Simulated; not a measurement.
System: a (100) slab cut from Bi2Pd (C2/m), of composition Bi3Pd (not the bulk's), ended by Bi planes, 8 atoms in the cell.

```
Bi Pd
1.0
     4.34162    0.00000    0.00000
     0.00000    5.75993    0.00000
     0.00000    0.00000   23.14228
Bi Pd
6 2
Cartesian
  0.0000 5.7175 7.9295
  0.0000 2.8337 9.3301
  2.1708 5.7286 10.2341
  0.0000 1.3739 12.9082
  2.1708 4.2689 13.8122
  2.1708 1.3850 15.2128
  2.1708 2.7937 11.0623
  0.0000 4.3089 12.0800
```

Level of theory: DFT PBE, scalar-relativistic, plane waves, PAW, no spin polarisation, 8×6×1 k mesh, 420 eV cutoff, Gaussian smearing of 0.1 eV.

What does the calculation give for the electronic structure? The path is X–Γ–Y–S–Γ.

A metal: bands cross the Fermi level along this path. Bands cross the Fermi level on every line of the path. At S the nearest levels lie 1.10 eV below and 0.68 eV above the Fermi level.

Spin-orbit coupling is left out, which matters for Bi.

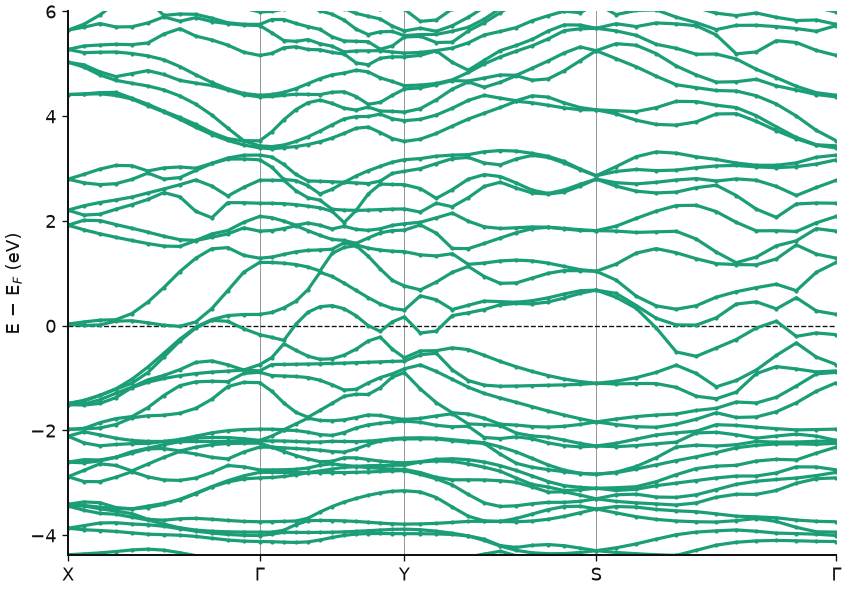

Band structure. Energies are counted from the Fermi level.

Cost: the PBE single point behind this (8 atoms in its input) took 2.1 min of wall time on 4 threads of Arm Neoverse V2, with a peak memory of 2.3 GiB. Launch command: `dft run input.yaml --threads 4 --pin off --max-ram 10240MiB --backend cpu --events-out ev --progress --plain --runs-dir out`. The host was shared, and the program was a development build.
